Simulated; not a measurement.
**TaAl$_{3}$: density, localisation and related maps**

```yaml
crystal:
  lattice:
    - [3.84120, 0.00000, 0.00000]
    - [0.00000, 3.84120, 0.00000]
    - [0.00000, 0.00000, 8.54020]
  atoms:
    - { symbol: Ta, position: [0.00000, 0.00000, 0.50000] }
    - { symbol: Ta, position: [0.50000, 0.50000, 0.00000] }
    - { symbol: Al, position: [0.00000, 0.00000, 0.00000] }
    - { symbol: Al, position: [0.50000, 0.50000, 0.50000] }
    - { symbol: Al, position: [0.00000, 0.50000, 0.25000] }
    - { symbol: Al, position: [0.50000, 0.00000, 0.75000] }
    - { symbol: Al, position: [0.50000, 0.00000, 0.25000] }
    - { symbol: Al, position: [0.00000, 0.50000, 0.75000] }
```

Space group I4/mmm.

Theory: DFT r2SCAN, scalar-relativistic, plane waves, PAW.

Core electrons are frozen (PAW), and the valence fields are smoothed inside the atomic spheres.

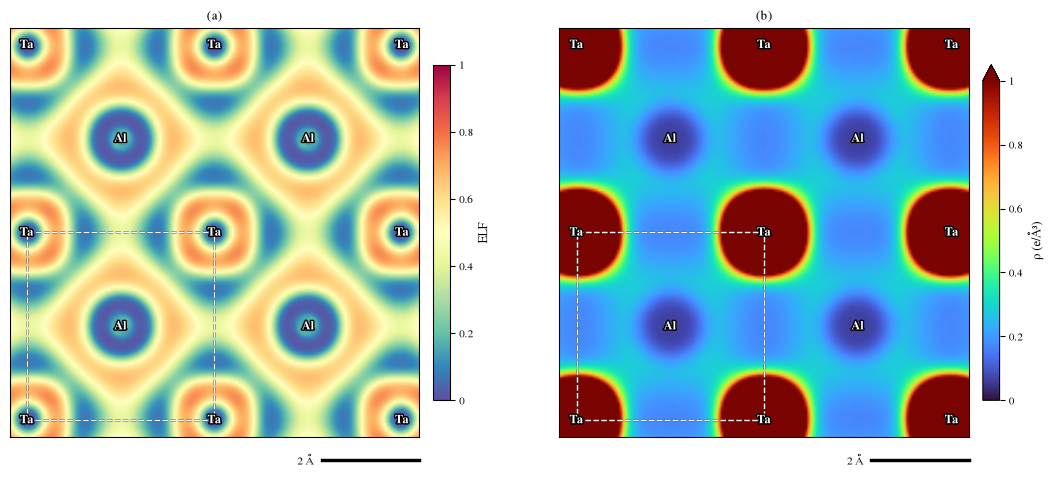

Figure 1. (a) ELF; (b) valence electron density on the (001) plane of the conventional cell.

Q: What does the map show?

A: The section cuts through Ta and Al sites.
Ta–Al (2.72 Å): ρ is about 0.3 e/Å³ halfway; the ELF is about 0.40 at the midpoint.
Between the atoms the lowest density in this plane is 0.17 e/Å³.
The features right at Ta lie inside the PAW spheres, where the map follows smoothed inner orbitals and isn't to be read closely.

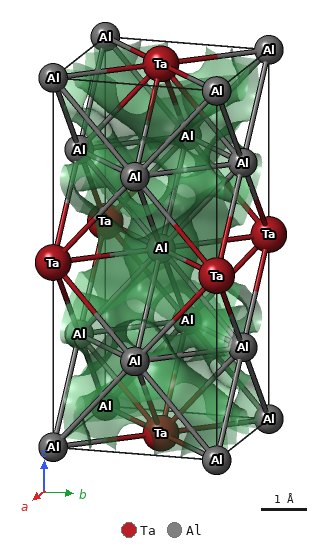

Figure 2. Isosurface of the electron localisation function at 0.55 (green), seen slightly off an axis. Only the valence region is drawn (cores and ρ < 0.01 e/Å³ removed). Sticks mark near contacts.

Q: Identify the bonds, lone pairs and shells in this picture.

A: The surface consists of one network that runs through the whole crystal, counted in one cell of 8 atoms. Any copies at cell faces, edges or corners count once. Profiles from the grid: Al–Al (2.72 Å): the ELF peaks at about 0.65 between the atoms.

Q: Does the calculation make it a metal, or give it a gap?

A: It is metallic or semimetallic at this level of theory: no gap opens.

The r2SCAN single point behind this (4 atoms in its input) took 60 s of wall time on one thread of Arm Neoverse V1, with a peak memory of 0.88 GiB. The command was `dft run input.yaml --threads 1 --pin off --max-ram 2560MiB --backend cpu --events-out ev --progress --plain --runs-dir out`. The host was shared, and the program was a development build.
